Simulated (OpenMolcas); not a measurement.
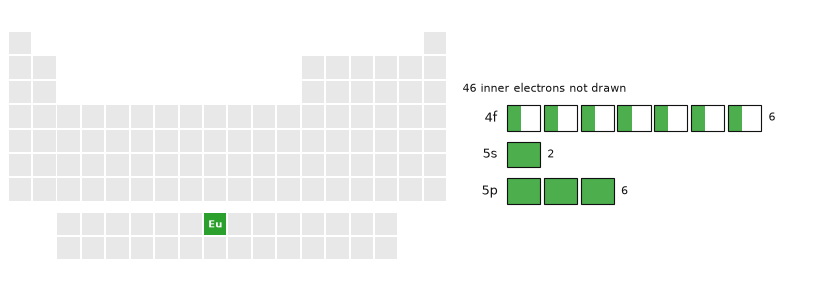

Left, the place of europium in the periodic table; right, the outer shells of the leading configuration of the lowest level: a box for each of the 2l + 1 orbitals, shaded by the share of the shell that is filled, with the electron count at the right.

## Multiconfigurational calculation for Eu³⁺ (part 1 of 2)

- system: Eu³⁺, among 6 point charges of −1 e at 2.7 Å, trigonal antiprism (D3d), axial distortion 0.97, whose field is part of the energies.
- method: state-averaged CASSCF, active space 6 electrons in the shell 4f, basis ANO-RCC-VDZP, DKH2 scalar Hamiltonian, spin-orbit coupling by RASSI with atomic mean-field integrals (OpenMolcas)

**Input**
```
&GATEWAY
Coord
1

Eu 0.0 0.0 0.0
Basis=ANO-RCC-VDZP
Group=XYZ
NoMove
AngMom=0.0 0.0 0.0
AMFI
XField
3 Angstrom 0
0.000000 2.158966 1.621378 -1.000000
1.869719 -1.079483 1.621378 -1.000000
1.869719 1.079483 -1.621378 -1.000000
&SEWARD
&RASSCF
FileOrb=start.orb
Symmetry=1
Spin=7
nActEl=6 0 0
Inactive=15 12
Ras2=0 7
CIRoot=7 7 1
SDav=7
CIMx=300
Iter=120 100
PrWF=0.3
OrbListing=Nothing
MaxOrb=0
>>> COPY $Project.JobIph JOB001
&RASSCF
FileOrb=start.orb
Symmetry=1
Spin=5
nActEl=6 0 0
Inactive=15 12
Ras2=0 7
CIRoot=140 140 1
SDav=140
CIMx=300
Iter=120 100
PrWF=0.3
OrbListing=Nothing
MaxOrb=0
CIOnly
>>> COPY $Project.JobIph JOB002
&RASSCF
FileOrb=start.orb
Symmetry=1
Spin=3
nActEl=6 0 0
Inactive=15 12
Ras2=0 7
CIRoot=162 162 1
SDav=588
CIMx=300
Iter=120 100
PrWF=0.3
OrbListing=Nothing
MaxOrb=0
CIOnly
>>> COPY $Project.JobIph JOB003
&RASSI
NrOfJobIphs=3 7 77 3
1 2 3 4 5 6 7
1 2 3 4 5 6 7 8 9 10 11 12 13 14 15 16 17 18 19 20 21 22 23 24 25 26 27
28 29 30 31 32 33 34 35 36 37 38 39 40 41 42 43 44 45 46 47 48 49 50 51
52 53 54 55 56 57 58 59 60 61 62 63 64 65 66 67 68 69 70 71 72 73 74 75
76 77
1 2 3
IphNames
JOB001
JOB002
JOB003
EJob
SpinOrbit
DIPRint=1.0
SOCoupling=1000.0
Subsets=2
Property=9
'ANGMOM' 1 'ANGMOM' 2 'ANGMOM' 3 'MLTPL  1' 1 'MLTPL  1' 2 'MLTPL  1' 3
'AMFI' 1 'AMFI' 2 'AMFI' 3
SOProperty=3
'ANGMOM' 1 'ANGMOM' 2 'ANGMOM' 3
```

The file start.orb holds starting orbitals from an earlier step. A driver script formed the levels outside the program, from RASSI's spin-orbit matrix and the active-space energies, averaged over the components of each term or state.

Hardware: 1 thread of Arm Neoverse V1, 24 GiB of memory available, shared host.

Run as:
```bash
OMP_NUM_THREADS=1 MOLCAS_MEM=2252 MOLCAS_PROJECT=a pymolcas a.inp > a.log  # once for each step of the input, in one work folder
```

**Log (extracts)**
```
--- SEWARD ---
Basis set label: EU.ANO-RCC...7S6P4D2F1G.

      Electronic valence basis set:
      ------------------
      Associated Effective Charge  63.000000 au
      Associated Actual Charge     63.000000 au
      Nuclear Model: Point charge

      Shell  nPrim  nBasis  Cartesian Spherical Contaminant
         s      25       7        X
         p      22       6        X
         d      15       4                 X
         f      11       2                 X
         g       4       1                 X
                  Relativistic Douglas-Kroll-Hess integrals:
                    - DKH order of Hamiltonian: 2
                    - DKH order of Properties : 0
                  Atomic mean-field integrals
--- RASSCF ---
Wave function specifications:
      -----------------------------

      Number of closed shell electrons          54
      Number of electrons in active shells       6
      Max number of holes in RAS1 space          0
      Max nr of electrons in RAS3 space          0
      Number of inactive orbitals               27
      Number of active orbitals                  7
      Number of secondary orbitals              34
      Spin quantum number                      3.0
      State symmetry                             1
Orbital specifications:
      -----------------------

      Symmetry species                           1   2
                                                ag  au
      Frozen orbitals                            0   0
      Inactive orbitals                         15  12
      Active orbitals                            0   7
      RAS1 orbitals                              0   0
      RAS2 orbitals                              0   7
      RAS3 orbitals                              0   0
      Secondary orbitals                        21  13
      Deleted orbitals                           0   0
      Number of basis functions                 36  32
      Number of CSFs                             7
      Number of root(s) required                 7
      Iter CI   SX   CI       RASSCF       Energy    max ROT     max BLB   max BLB  Level Ln srch  Step   QN
          iter iter root      energy       change     param      element    value   shift minimum  type update
 Nr of preliminary CI iterations:   1
      Total energies have been shifted. Add               -10000.00 au
        1   1    7    0  -836.89495377    0.00E+00  -9.33E-02   12  25 2 -2.97E-01*  0.00   0.00    SX    NO
        2   1    8    0  -837.00248397   -1.08E-01* -7.42E-02   12  25 1 -1.48E-01*  0.21   0.00    SX    NO
        3   1    7    0  -837.02980253   -2.73E-02* -5.40E-02    7  23 2  1.06E-01*  0.00   0.00    SX    NO
        4   1    8    0  -837.03852019   -8.72E-03*  4.37E-02   10  23 2  7.97E-02*  0.14   0.00    SX    NO
        5   1    8    0  -837.04500807   -6.49E-03*  1.72E-02    8  24 2  6.30E-02*  0.00   0.56    LS   YES
        6   1    7    0  -837.05499794   -9.99E-03* -1.94E-03    7  23 2  7.05E-03*  0.03   1.11    QN   YES
        7   1    6    0  -837.05509043   -9.25E-05*  1.04E-03   14  20 2 -3.97E-04*  0.04   0.97    QN   YES
        8   1    6    0  -837.05509059   -1.62E-07* -9.84E-04   14  20 2  3.58E-04*  0.04   0.52    SX   YES
        9   1    6    0  -837.05509062   -3.15E-08* -4.86E-04   14  20 2 -3.57E-04*  0.04   0.51    LS   YES
       10   1    5    0  -837.05509135   -7.27E-07*  8.53E-06    8  24 2 -2.71E-05   0.04   1.00    QN   YES
       11   1    4    0  -837.05509135   -5.04E-10   8.55E-06   13  22 2 -4.09E-06   0.04   0.86    QN   YES
      Convergence after 11 iterations
       12   1    4    0  -837.05509135   -3.27E-11   8.55E-06    7  23 2  2.57E-06   0.04   0.86    QN   YES
      Natural orbitals and occupation numbers for root  1
      sym 2:   1.000000   1.000000   1.000000   1.000000   0.000000   1.000000   1.000000
      Natural orbitals and occupation numbers for root  2
      sym 2:   1.000000   1.000000   1.000000   1.000000   1.000000  -0.000000   1.000000
      Natural orbitals and occupation numbers for root  3
      sym 2:   1.000000   1.000000   1.000000   0.000000   1.000000   1.000000   1.000000
::    RASSCF root number  1 Total energy: -10837.05549732
::    RASSCF root number  2 Total energy: -10837.05549732
::    RASSCF root number  3 Total energy: -10837.05542791
::    RASSCF root number  4 Total energy: -10837.05509957
::    RASSCF root number  5 Total energy: -10837.05509957
::    RASSCF root number  6 Total energy: -10837.05460971
::    RASSCF root number  7 Total energy: -10837.05440807
--- RASSCF ---
Wave function specifications:
      -----------------------------

      Number of closed shell electrons          54
      Number of electrons in active shells       6
      Max number of holes in RAS1 space          0
      Max nr of electrons in RAS3 space          0
      Number of inactive orbitals               27
      Number of active orbitals                  7
      Number of secondary orbitals              34
      Spin quantum number                      2.0
      State symmetry                             1
Orbital specifications:
      -----------------------

      Symmetry species                           1   2
                                                ag  au
      Frozen orbitals                            0   0
      Inactive orbitals                         15  12
      Active orbitals                            0   7
      RAS1 orbitals                              0   0
      RAS2 orbitals                              0   7
      RAS3 orbitals                              0   0
      Secondary orbitals                        21  13
      Deleted orbitals                           0   0
      Number of basis functions                 36  32
      Number of CSFs                           140
      Number of root(s) required               140
      Iter CI   SX   CI       RASSCF       Energy    max ROT     max BLB   max BLB  Level Ln srch  Step   QN
          iter iter root      energy       change     param      element    value   shift minimum  type update
 Nr of preliminary CI iterations:   1
        1   1    0    0-10836.83178236    0.00E+00   0.00E+00   19  32 2 -1.73E-02*  0.00   0.00    SX    NO
      Natural orbitals and occupation numbers for root  1
      sym 2:   0.951545   0.821735   0.821735   0.825555   0.813706   0.813706   0.952019
      Natural orbitals and occupation numbers for root  2
      sym 2:   0.814823   0.951387   0.829831   0.817787   0.812743   0.950796   0.822633
      Natural orbitals and occupation numbers for root  3
      sym 2:   0.776411   0.816769   0.924954   0.911911   0.909222   0.780321   0.880413
::    RASSCF root number  1 Total energy: -10836.94460736
::    RASSCF root number  2 Total energy: -10836.94452624
::    RASSCF root number  3 Total energy: -10836.94452624
::    RASSCF root number  4 Total energy: -10836.94439662
::    RASSCF root number  5 Total energy: -10836.94439662
::    RASSCF root number  6 Total energy: -10836.92897381
::    RASSCF root number  7 Total energy: -10836.92897381
::    RASSCF root number  8 Total energy: -10836.92893951
::    RASSCF root number  9 Total energy: -10836.92890453
::    RASSCF root number 10 Total energy: -10836.92890453
::    RASSCF root number 11 Total energy: -10836.92877745
::    RASSCF root number 12 Total energy: -10836.92877745
::    RASSCF root number 13 Total energy: -10836.92875543
::    RASSCF root number 14 Total energy: -10836.92858436
::    RASSCF root number 15 Total energy: -10836.92858436
::    RASSCF root number 16 Total energy: -10836.92856659
::    RASSCF root number 17 Total energy: -10836.92817178
::    RASSCF root number 18 Total energy: -10836.92817178
::    RASSCF root number 19 Total energy: -10836.92815195
::    RASSCF root number 20 Total energy: -10836.92814749
::    RASSCF root number 21 Total energy: -10836.92814749
::    RASSCF root number 22 Total energy: -10836.92811475
::    RASSCF root number 23 Total energy: -10836.92297300
::    RASSCF root number 24 Total energy: -10836.92291482
::    RASSCF root number 25 Total energy: -10836.92291482
::    RASSCF root number 26 Total energy: -10836.92284578
::    RASSCF root number 27 Total energy: -10836.92283631
::    RASSCF root number 28 Total energy: -10836.92283631
::    RASSCF root number 29 Total energy: -10836.92263248
::    RASSCF root number 30 Total energy: -10836.92247619
--- RASSCF ---
Wave function specifications:
      -----------------------------

      Number of closed shell electrons          54
      Number of electrons in active shells       6
      Max number of holes in RAS1 space          0
      Max nr of electrons in RAS3 space          0
      Number of inactive orbitals               27
      Number of active orbitals                  7
      Number of secondary orbitals              34
      Spin quantum number                      1.0
      State symmetry                             1
Orbital specifications:
      -----------------------

      Symmetry species                           1   2
                                                ag  au
      Frozen orbitals                            0   0
      Inactive orbitals                         15  12
      Active orbitals                            0   7
      RAS1 orbitals                              0   0
      RAS2 orbitals                              0   7
      RAS3 orbitals                              0   0
      Secondary orbitals                        21  13
      Deleted orbitals                           0   0
      Number of basis functions                 36  32
      Number of CSFs                           588
      Number of root(s) required               162
      Iter CI   SX   CI       RASSCF       Energy    max ROT     max BLB   max BLB  Level Ln srch  Step   QN
          iter iter root      energy       change     param      element    value   shift minimum  type update
 Nr of preliminary CI iterations:   1
        1   1    0    0-10836.82421916    0.00E+00   0.00E+00   19  32 2 -1.86E-02*  0.00   0.00    SX    NO
      Natural orbitals and occupation numbers for root  1
      sym 2:   0.852097   0.866365   0.862386   0.859287   0.851634   0.848204   0.860027
      Natural orbitals and occupation numbers for root  2
      sym 2:   0.852442   0.862316   0.866099   0.861151   0.849892   0.849343   0.858758
      Natural orbitals and occupation numbers for root  3
      sym 2:   0.864204   0.859187   0.859187   0.848246   0.849792   0.849792   0.869592
::    RASSCF root number  1 Total energy: -10836.85107795
::    RASSCF root number  2 Total energy: -10836.85107795
::    RASSCF root number  3 Total energy: -10836.85107641
::    RASSCF root number  4 Total energy: -10836.84579463
::    RASSCF root number  5 Total energy: -10836.84579463
::    RASSCF root number  6 Total energy: -10836.84577780
::    RASSCF root number  7 Total energy: -10836.84577778
::    RASSCF root number  8 Total energy: -10836.84575991
::    RASSCF root number  9 Total energy: -10836.84575991
::    RASSCF root number 10 Total energy: -10836.84573341
::    RASSCF root number 11 Total energy: -10836.84573341
::    RASSCF root number 12 Total energy: -10836.84568838
::    RASSCF root number 13 Total energy: -10836.84568838
::    RASSCF root number 14 Total energy: -10836.84564044
::    RASSCF root number 15 Total energy: -10836.84563251
::    RASSCF root number 16 Total energy: -10836.84558558
::    RASSCF root number 17 Total energy: -10836.84558558
::    RASSCF root number 18 Total energy: -10836.84554355
::    RASSCF root number 19 Total energy: -10836.84554355
::    RASSCF root number 20 Total energy: -10836.84552470
::    RASSCF root number 21 Total energy: -10836.84543642
::    RASSCF root number 22 Total energy: -10836.84542784
::    RASSCF root number 23 Total energy: -10836.84542784
::    RASSCF root number 24 Total energy: -10836.84541542
::    RASSCF root number 25 Total energy: -10836.84541542
::    RASSCF root number 26 Total energy: -10836.84541049
::    RASSCF root number 27 Total energy: -10836.84145876
::    RASSCF root number 28 Total energy: -10836.84145517
::    RASSCF root number 29 Total energy: -10836.84140141
::    RASSCF root number 30 Total energy: -10836.84140141
```

(Continued in part 2.) Outcome of the run: converged.

The OpenMolcas run behind this needed 61 s of wall time on one thread of Arm Neoverse V1. The machine was shared, so the time is rough.
